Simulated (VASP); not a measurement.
# The band structure of Mo₂N, by element

Mo₂N in the tetragonal space group I4₁/amd; a = 4.200 Å and c = 8.000 Å. Computed with LDA and spin–orbit coupling in VASP (9 × 9 × 9 k-points). The size of the dots shows how much of each state lies on each element, as shares of the weight projected on atoms.

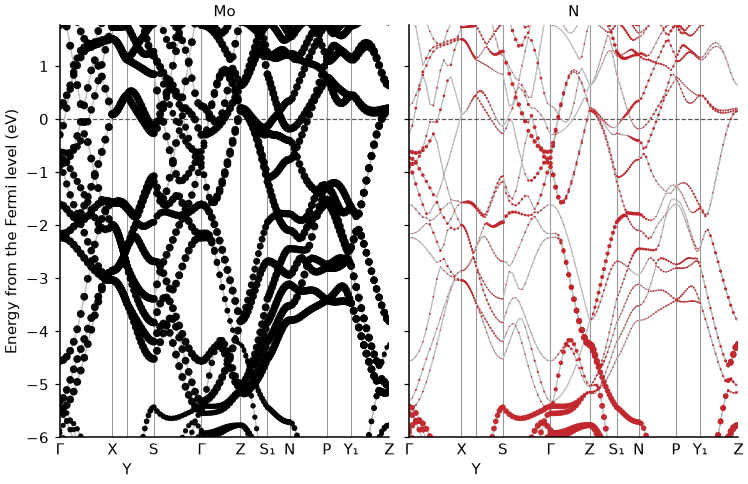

Within 0.3 eV of the Fermi level the states on these lines have 95 % of their weight on Mo and 5 % on N.

The run (VASP, SCF and bands, LDA, spin-orbit, Mo2N, 6 atoms, k-mesh 9×9×9, cutoff 520 eV) took 15 min on 4 MPI ranks of Intel Xeon Platinum 8175M at 2.50GHz (Skylake/Cascade Lake), shared host.
